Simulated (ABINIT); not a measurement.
## Beyond one shot: MoSe2 (P6_3/mmc)

How far does self-consistency move the gap of MoSe2 (P6_3/mmc)?

Main program and level: ABINIT 10.8.3; PBE and many-body steps on it, plane waves.

The database entry behind the starting cell has ideal inner coordinates that were not refined, so it need not match the best structure at ambient conditions.

**1. The starting structure**

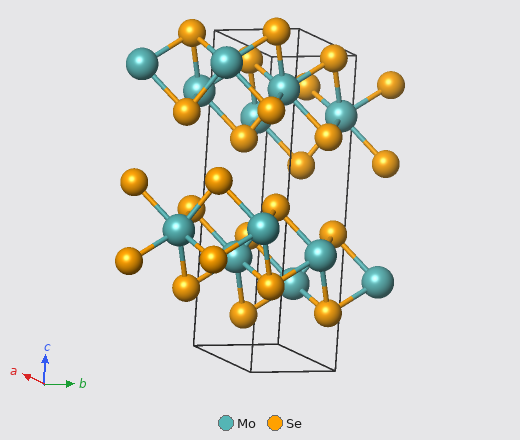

The cell as given, from a free direction (molybdenum teal, selenium orange). 3×2×1 cells are drawn.

The cell and positions come from the Crystallography Open Database and are kept as given unless a step says otherwise.

**2. Empty states on the mesh, 3×3×1 mesh, 162 bands**

This step: ABINIT 10.8.3; DFT, PBE, plane waves, norm-conserving pseudopotentials.

The sums over transitions need many empty states on a uniform mesh; this step solves for them.

File run.abi:

```
acell 3*1.0 Angstrom
rprim 
  3.287999999975 0.000000000006 0.000000000000
  -1.643999999993 2.847491527619 0.000000000000
  0.000000000000 0.000000000000 12.900000000000
ntypat 2
znucl 42 34
natom 6
typat 1 1 2 2 2 2
xred 
  0.333333333333 0.666666666667 0.250000000000
  0.666666666667 0.333333333333 0.750000000000
  0.333333333333 0.666666666667 0.625000000000
  0.666666666667 0.333333333333 0.125000000000
  0.333333333333 0.666666666667 0.875000000000
  0.666666666667 0.333333333333 0.375000000000
pp_dirpath "pseudos"
pseudos "Mo.upf, Se.upf"
ecut 48
ngkpt 3 3 1
nshiftk 1
shiftk 0 0 0
kptopt 1
chksymbreak 0
iscf -2
irdden 1
istwfk *1
nband 162
nbdbuf 14
tolwfr 1e-09
nstep 60
prtvol 0
indata_prefix "in"
outdata_prefix "out"
tmpdata_prefix "tmp"
```

Started as:

```
$ OMP_NUM_THREADS=1 mpirun -n 3 abinit run.abi > log
```

Numbers of over 12 decimals in the logs are rounded to 6 here.

What it wrote:

```text
.Version 10.8.3 of ABINIT. v10.8.2 released Aug 2026.

 Symmetries : space group P6_3/m m c (#194); Bravais hP (primitive hexag.)
[... echo of the input left out ...]
== DATASET  1 ==================================================================
-   mpi_nproc: 3, omp_nthreads: 1 (-1 if OMP is not activated)

--- !DatasetInfo
iteration_state: {dtset: 1, }
dimensions: {natom: 6, nkpt: 3, mband: 162, nsppol: 1, nspinor: 1, nspden: 1, mpw: 12966, }
cutoff_energies: {ecut:  48.0, pawecutdg:  -1.0, }
[...]
1.80977    1.83347    1.84159    1.84159    1.84470    1.84581    1.84802    1.85604
   1.86800    1.86801    1.90211    1.90927    1.90930    1.92008    1.92017    1.92835
   1.92880    1.95294
 prteigrs : prtvol=0 or 1, do not print more k-points.

== END DATASET(S) ==============================================================
================================================================================

 -outvars: echo values of variables after computation  --------
            nband         162
             nkpt           3
          spgroup         194
 [... the other variables as echoed above ...]

 Calculation completed.
```

The job ended after 1.7 min (3 MPI ranks of Arm Neoverse V1, shared host; peak memory 0.38 GiB; 5.1 min of CPU time).

This step gave:

* gap: 0.8933 eV
* k of the valence top: 0, 0, 0
* k of the conduction bottom: 0.3333, 0.3333, 0
* least direct gap: 1.376 eV
* k points computed: 3
* lowest point of the top converged band, above the valence top: 36.73 eV

On this mesh the gap is 0.893 eV.

The density comes from a self-consistent run that is not shown.

**3. Screening, 3×3×1 mesh, 148 bands, screening to 103.4 eV**

The RPA dielectric matrix is built and inverted for each q.

This step: RPA screening on PBE, plane waves, norm-conserving pseudopotentials.

Edit run.abi of step 2 so:

```diff
@@ -24,10 +24,11 @@
 chksymbreak 0
-iscf -2
-irdden 1
 istwfk *1
-nband 162
-nbdbuf 14
-tolwfr 1e-09
-nstep 60
-prtvol 0
+occopt 1
+irdwfk 1
+optdriver 3
+nband 148
+ecuteps 3.8
+inclvkb 2
+awtr 1
+symchi 1
 indata_prefix "in"
```

Started as:

```
$ OMP_NUM_THREADS=1 mpirun -n 4 abinit run.abi > log
```

What it wrote:

```text
.Version 10.8.3 of ABINIT. v10.8.2 released Aug 2026.

 Symmetries : space group P6_3/m m c (#194); Bravais hP (primitive hexag.)
[... echo of the input left out ...]
== DATASET  1 ==================================================================
-   mpi_nproc: 4, omp_nthreads: 1 (-1 if OMP is not activated)

--- !DatasetInfo
iteration_state: {dtset: 1, }
dimensions: {natom: 6, nkpt: 3, mband: 148, nsppol: 1, nspinor: 1, nspden: 1, mpw: 12966, }
cutoff_energies: {ecut:  48.0, pawecutdg:  -1.0, }
electrons: {nelect:   1.24000000E+02, charge:   0.00000000E+00, occopt:   1.00000000E+00, tsmear:   1.00000000E-02, }

 SCREENING: Calculation of the susceptibility and dielectric matrices

 Based on a program developped by R.W. Godby, V. Olevano, G. Onida, and L. Reining.
 Incorporated in ABINIT by V. Olevano, G.-M. Rignanese, and M. Torrent.
.Using double precision arithmetic ; gwpc =  8

[... cell and pseudopotentials left out ...]
--------------------------------------------------------------------------------

 ==== K-mesh for the wavefunctions ====
 Number of points in the irreducible wedge :     3
[... list of points left out ...]
 Together with 24 symmetry operations and time-reversal symmetry
 yields     9 points in the full Brillouin Zone.

 ==== Q-mesh for the screening function ====
 Number of points in the irreducible wedge :     3
[... list of points left out ...]
 Together with 24 symmetry operations and time-reversal symmetry
 yields     9 points in the full Brillouin Zone.

 setmesh: FFT mesh size selected  =    24x   24x  100
          total number of points  =        57600

 vcoul_init : cutoff-mode = AUXILIARY_FUNCTION
 q-points for optical limit:   1
     1)      0.000010    0.000020    0.000030

- screening: taking advantage of time-reversal symmetry
- Maximum band index for partially occupied states nbvw = 62
- Remaining bands to be divided among processors   nbcw = 86
- Number of bands treated by each node ~21

 Number of electrons calculated from density =  124.0000; Expected =  124.0000
 average of density, n =  0.152139
 r_s =    1.1620
 omega_plasma =   37.6250 [eV]

 calculating chi0 at frequencies [eV] :
  1    0.000000E+00    0.000000E+00
  2    0.000000E+00    3.762497E+01

--------------------------------------------------------------------------------
  q-point number  1        q = ( 0.000000, 0.000000, 0.000000) [r.l.u.]
--------------------------------------------------------------------------------
[... chi0 elements left out ...]
 For q-point:  0.000010 0.000020 0.000030
  dielectric constant =  18.7327
  dielectric constant without local fields =  21.0089

  Average fulfillment of the sum rule on Im[epsilon] for q-point    1 :     35.27  [%]
[... wings left out ...]
  q-point number  2        q = ( 0.333333, 0.000000, 0.000000) [r.l.u.]
--------------------------------------------------------------------------------
[... chi0 elements left out ...]
  Average fulfillment of the sum rule on Im[epsilon] for q-point    2 :     33.11  [%]

 [... 1 further q-points ...]
```

The job ended after 74 s (4 MPI ranks; peak memory 1.8 GiB; 4.9 min of CPU time).

Numbers from this step:

* ε∞ with local fields, on this mesh, along the program's q direction: 18.73
* the same without local fields: 21.01
* plasma frequency: 37.62 eV
* plane waves in the screening matrix: 291

Local fields lower ε∞ by 11 %. On a Γ-centred mesh this coarse the value itself is usually too large, while a short band sum pulls it down.

**4. G0W0**

The self-energy is evaluated for the states that the input lists, and the levels follow from it, in one-shot runs by the linearised quasiparticle equation.

This step: G0W0 on PBE, plane waves, norm-conserving pseudopotentials.

Edit run.abi of step 3 so:

```diff
@@ -27,8 +27,17 @@
 irdwfk 1
-optdriver 3
+optdriver 4
 nband 148
+gwcalctyp 0
+ecutsigx 48
+symsigma 1
+nkptgw 2
+kptgw 
+  0.0000000000 0.0000000000 0.0000000000
+  0.3333333333 0.3333333333 0.0000000000
+bdgw 
+  61 64
+  61 64
 ecuteps 3.8
-inclvkb 2
-awtr 1
-symchi 1
+irdscr 1
+ppmodel 1
 indata_prefix "in"
```

What it wrote:

```text
.Version 10.8.3 of ABINIT. v10.8.2 released Aug 2026.

 Symmetries : space group P6_3/m m c (#194); Bravais hP (primitive hexag.)
[... echo of the input left out ...]
== DATASET  1 ==================================================================
-   mpi_nproc: 4, omp_nthreads: 1 (-1 if OMP is not activated)

--- !DatasetInfo
iteration_state: {dtset: 1, }
dimensions: {natom: 6, nkpt: 3, mband: 148, nsppol: 1, nspinor: 1, nspden: 1, mpw: 12966, }
cutoff_energies: {ecut:  48.0, pawecutdg:  -1.0, }
electrons: {nelect:   1.24000000E+02, charge:   0.00000000E+00, occopt:   1.00000000E+00, tsmear:   1.00000000E-02, }

 SIGMA: Calculation of the GW corrections

 Based on a program developped by R.W. Godby, V. Olevano, G. Onida, and L. Reining.
 Incorporated in ABINIT by V. Olevano, G.-M. Rignanese, and M. Torrent.
.Using double precision arithmetic ; gwpc =  8

[... cell and pseudopotentials left out ...]
--------------------------------------------------------------------------------

 ==== K-mesh for the wavefunctions ====
 Number of points in the irreducible wedge :     3
[... list of points left out ...]
 Together with 24 symmetry operations and time-reversal symmetry
 yields     9 points in the full Brillouin Zone.

 ==== Q-mesh for screening function ====
 Number of points in the irreducible wedge :     3
[... list of points left out ...]
 Together with 24 symmetry operations and time-reversal symmetry
 yields     9 points in the full Brillouin Zone.

 vcoul_init : cutoff-mode = AUXILIARY_FUNCTION
 q-points for optical limit:   1
     1)      0.000010    0.000020    0.000030
 setmesh: FFT mesh size selected  =    36x   36x  160
          total number of points  =       207360

 Number of electrons calculated from density =  124.0000; Expected =  124.0000
 average of density, n =  0.152139
 r_s =    1.1620
 omega_plasma =   37.6250 [eV]

 === KS Band Gaps ===
  >>>> For spin  1
   Minimum direct gap =   1.3759 [eV], located at k-point      :   0.3333  0.3333  0.0000
   Fundamental gap    =   0.8933 [eV], Top of valence bands at :   0.0000  0.0000  0.0000
                                       Bottom of conduction at :   0.3333  0.3333  0.0000
 SIGMA fundamental parameters:
 PLASMON POLE MODEL  1
 number of plane-waves for SigmaX                12965
 number of plane-waves for SigmaC and W            291
 number of plane-waves for wavefunctions         12965
 number of bands                                   148
 number of independent spin polarizations            1
 number of spinorial components                      1
 number of k-points in IBZ                           3
 number of q-points in IBZ                           3
 number of symmetry operations                      24
 number of k-points in BZ                            9
 number of q-points in BZ                            9
 number of frequencies for dSigma/dE                 9
 frequency step for dSigma/dE [eV]                0.25
 number of omega for Sigma on real axis              0
 max omega for Sigma on real axis  [eV]           0.00
 zcut for avoiding poles [eV]                     0.10

 EPSILON^-1 parameters (SCR file):
 dimension of the eps^-1 matrix on file            291
 dimension of the eps^-1 matrix used               291
 number of plane-waves for wavefunctions         12965
 number of bands                                   148
 number of q-points in IBZ                           3
 number of frequencies                               2
 number of real frequencies                          1
 number of imag frequencies                          1

 matrix elements of self-energy operator (all in [eV])

 Perturbative Calculation

--- !SelfEnergy_ee
iteration_state: {dtset: 1, }
kpoint     : [   0.000,    0.000,    0.000, ]
spin       : 1
KS_gap     :    2.414
QP_gap     :    2.901
Delta_QP_KS:    0.486
data: !SigmaeeData |
     Band     E0 <VxcDFT>   SigX SigC(E0)      Z dSigC/dE  Sig(E)    E-E0       E
       61   8.363 -14.845 -17.268   2.512   0.801  -0.248 -14.774   0.071   8.434
       62   9.239 -16.940 -17.760   1.433   0.787  -0.271 -16.457   0.482   9.721
       63  11.653 -16.438 -11.846  -3.376   0.796  -0.257 -15.470   0.968  12.622
       64  11.653 -16.438 -11.846  -3.376   0.796  -0.257 -15.470   0.968  12.622

--- !SelfEnergy_ee
iteration_state: {dtset: 1, }
kpoint     : [   0.333,    0.333,    0.000, ]
spin       : 1
KS_gap     :    1.376
QP_gap     :    1.945
Delta_QP_KS:    0.569
data: !SigmaeeData |
     Band     E0 <VxcDFT>   SigX SigC(E0)      Z dSigC/dE  Sig(E)    E-E0       E
       61   8.583 -16.294 -17.494   1.744   0.786  -0.273 -15.866   0.427   9.010
       62   8.756 -16.800 -17.932   1.754   0.785  -0.274 -16.311   0.488   9.244
       63  10.132 -17.558 -12.754  -3.451   0.781  -0.280 -16.501   1.057  11.189
       64  10.132 -17.558 -12.754  -3.451   0.781  -0.280 -16.501   1.057  11.189

== END DATASET(S) ==============================================================
================================================================================

 -outvars: echo values of variables after computation  --------
           etotal      0.0000000000E+00
            nband         148
             nkpt           3
          spgroup         194
 [... the other variables as echoed above ...]

 Calculation completed.
```

Elapsed: 13 s, on 4 MPI ranks; peak memory 1.5 GiB.

This step gave:

| Item | Value |
| --- | --- |
| G0W0 gap on the points computed | 1.468 eV |
| starting gap on the mesh | 0.8933 eV |
| k of the valence top | 0, 0, 0 |
| k of the conduction bottom | 0.3333, 0.3333, 0 |
| Z at the valence top | 0.787 |
| Z at the conduction bottom | 0.781 |
| least direct G0W0 gap on the computed points | 1.945 eV |

The gap on the mesh goes from 0.89 eV to 1.47 eV, a correction of +0.57 eV.

**5. evGW0, cycle 1**

This step: evGW0 on PBE, plane waves, norm-conserving pseudopotentials.

Edit run.abi of step 4 so:

```diff
@@ -29,12 +29,14 @@
 nband 148
-gwcalctyp 0
+gwcalctyp 10
 ecutsigx 48
 symsigma 1
-nkptgw 2
+nkptgw 3
 kptgw 
   0.0000000000 0.0000000000 0.0000000000
+  0.3333333333 0.0000000000 0.0000000000
   0.3333333333 0.3333333333 0.0000000000
 bdgw 
-  61 64
-  61 64
+  49 68
+  49 68
+  49 68
 ecuteps 3.8
```

What it wrote:

```text
.Version 10.8.3 of ABINIT. v10.8.2 released Aug 2026.

 Symmetries : space group P6_3/m m c (#194); Bravais hP (primitive hexag.)
[... echo of the input left out ...]
== DATASET  1 ==================================================================
-   mpi_nproc: 4, omp_nthreads: 1 (-1 if OMP is not activated)

--- !DatasetInfo
iteration_state: {dtset: 1, }
dimensions: {natom: 6, nkpt: 3, mband: 148, nsppol: 1, nspinor: 1, nspden: 1, mpw: 12966, }
cutoff_energies: {ecut:  48.0, pawecutdg:  -1.0, }
electrons: {nelect:   1.24000000E+02, charge:   0.00000000E+00, occopt:   1.00000000E+00, tsmear:   1.00000000E-02, }

 SIGMA: Calculation of the GW corrections

 Based on a program developped by R.W. Godby, V. Olevano, G. Onida, and L. Reining.
 Incorporated in ABINIT by V. Olevano, G.-M. Rignanese, and M. Torrent.
.Using double precision arithmetic ; gwpc =  8

[... cell and pseudopotentials left out ...]
--------------------------------------------------------------------------------

 ==== K-mesh for the wavefunctions ====
 Number of points in the irreducible wedge :     3
[... list of points left out ...]
 Together with 24 symmetry operations and time-reversal symmetry
 yields     9 points in the full Brillouin Zone.

 ==== Q-mesh for screening function ====
 Number of points in the irreducible wedge :     3
[... list of points left out ...]
 Together with 24 symmetry operations and time-reversal symmetry
 yields     9 points in the full Brillouin Zone.

 vcoul_init : cutoff-mode = AUXILIARY_FUNCTION
 q-points for optical limit:   1
     1)      0.000010    0.000020    0.000030
 setmesh: FFT mesh size selected  =    36x   36x  160
          total number of points  =       207360

 Number of electrons calculated from density =  124.0000; Expected =  124.0000
[...]
--- !SelfEnergy_ee
iteration_state: {dtset: 1, }
kpoint     : [   0.333,    0.000,    0.000, ]
spin       : 1
KS_gap     :    2.733
QP_gap     :    3.307
Delta_QP_KS:    0.573
data: !SigmaeeData |
     Band     E_DFT   <VxcDFT>   E(N-1)  <Hhartree>   SigX  SigC[E(N-1)]    Z     dSigC/dE  Sig[E(N)]  DeltaE  E(N)_pert E(N)_diago
[...]
--- !SelfEnergy_ee
iteration_state: {dtset: 1, }
kpoint     : [   0.333,    0.333,    0.000, ]
spin       : 1
KS_gap     :    1.376
QP_gap     :    1.945
Delta_QP_KS:    0.569
data: !SigmaeeData |
     Band     E_DFT   <VxcDFT>   E(N-1)  <Hhartree>   SigX  SigC[E(N-1)]    Z     dSigC/dE  Sig[E(N)]  DeltaE  E(N)_pert E(N)_diago
[...]
67    11.920   -17.630    11.920    29.550   -12.553    -3.713     0.782    -0.279   -16.564     1.067    12.986    13.284
       68    12.008   -16.669    12.008    28.677   -11.541    -3.803     0.792    -0.263   -15.620     1.049    13.058    13.334

 New Fermi energy :        3.920631E-01 Ha ,    1.066858E+01 eV

 === QP Band Gaps ===
  >>>> For spin  1
   Minimum direct gap =   2.1076 [eV], located at k-point      :   0.3333  0.3333  0.0000
   Fundamental gap    =   1.6342 [eV], Top of valence bands at :   0.0000  0.0000  0.0000
                                       Bottom of conduction at :   0.3333  0.3333  0.0000

 writing QP data on file : out_QPS

 Convergence of QP corrections
 >>>>> For spin  1 <<<<<
.  kptgw no:  1; Maximum DeltaE = (   0.000   0.000) for band index: 15
.  kptgw no:  2; Maximum DeltaE = (   0.000   0.000) for band index: 20
.  kptgw no:  3; Maximum DeltaE = (   0.413  -0.000) for band index: 19

== END DATASET(S) ==============================================================
================================================================================

 -outvars: echo values of variables after computation  --------
           etotal      0.0000000000E+00
            nband         148
             nkpt           3
          spgroup         194
 [... the other variables as echoed above ...]

 Calculation completed.
```

Run time: 65 s. Hardware: 4 MPI ranks; peak memory 2.3 GiB; 4.3 min of CPU time.

Numbers from this step:

| Property | Result |
| --- | --- |
| quasiparticle gap on the points computed | 1.635 eV |
| gap of the density functional on the mesh | 0.8933 eV |
| k of the valence top | 0, 0, 0 |
| k of the conduction bottom | 0.3333, 0.3333, 0 |
| Z at the valence top | 0.787 |
| Z at the conduction bottom | 0.781 |
| least direct quasiparticle gap on the computed points | 2.108 eV |

Against G0W0 in ABINIT (3×3×1 mesh, 148 bands, screening to 103.4 eV, Godby-Needs plasmon pole), the gap moves by +0.167 eV. This first cycle still uses the starting levels; it takes the full correction, at all points of the mesh, and its linearised value is 1.468 eV.

**6. evGW0, cycle 2**

The corrected levels of the last cycle go back in.

Edit run.abi of step 5 so:

```diff
@@ -44,2 +44,3 @@
 ppmodel 1
+irdqps 1
 indata_prefix "in"
```

What it wrote:

```text
.Version 10.8.3 of ABINIT. v10.8.2 released Aug 2026.

 Symmetries : space group P6_3/m m c (#194); Bravais hP (primitive hexag.)
[... echo of the input left out ...]
== DATASET  1 ==================================================================
-   mpi_nproc: 4, omp_nthreads: 1 (-1 if OMP is not activated)

--- !DatasetInfo
iteration_state: {dtset: 1, }
dimensions: {natom: 6, nkpt: 3, mband: 148, nsppol: 1, nspinor: 1, nspden: 1, mpw: 12966, }
cutoff_energies: {ecut:  48.0, pawecutdg:  -1.0, }
[...]
Convergence of QP corrections
 >>>>> For spin  1 <<<<<
.  kptgw no:  1; Maximum DeltaE = ( -14.973  -0.000) for band index: 17
.  kptgw no:  2; Maximum DeltaE = ( -15.756   0.000) for band index: 20
.  kptgw no:  3; Maximum DeltaE = (   0.005   0.000) for band index: 20

== END DATASET(S) ==============================================================
================================================================================

 -outvars: echo values of variables after computation  --------
           etotal      0.0000000000E+00
            nband         148
             nkpt           3
          spgroup         194
 [... the other variables as echoed above ...]

 Calculation completed.
```

Wall time 65 s (4 MPI ranks); peak memory 2.3 GiB.

This step gave:

```yaml
quasiparticle_gap_on_the_points_computed: 1.527 eV
gap_of_the_density_functional_on_the_mesh: 0.8933 eV
k_of_the_valence_top: 0, 0, 0
k_of_the_conduction_bottom: 0.3333, 0.3333, 0
least_direct_quasiparticle_gap_on_the_computed_points: 1.997 eV
```

Against the cycle before, the gap moves by −0.108 eV.

(Continued in part 2 of 3.)

[Paths, hosts, dates, memory and timing lines, banners, echoed tables and standing remarks are left out of the program output.]

[Logs are printed without paths, hosts, clocks, repeated set-up lines and the standing remarks that a program may print on its own settings, such as how far it seeks lower states.]

[Runs of the session that timed out or met a known fault of the program may be left out.]

[Hosts, paths, dates, database ids (printed as entryN), source tags and the programs' standing remarks are cut or masked in the printed files.]

[G0W0 gaps are taken among the corrected bands and points alone; a level outside them can change the order at an edge.]

[Where the unnamed code stands beside ABINIT at settings called matched, ABINIT's density can come from a denser mesh and the files from another edition; pairs whose starting gaps differed by over 0.03 eV were left out, so agreement reads better than it is.]
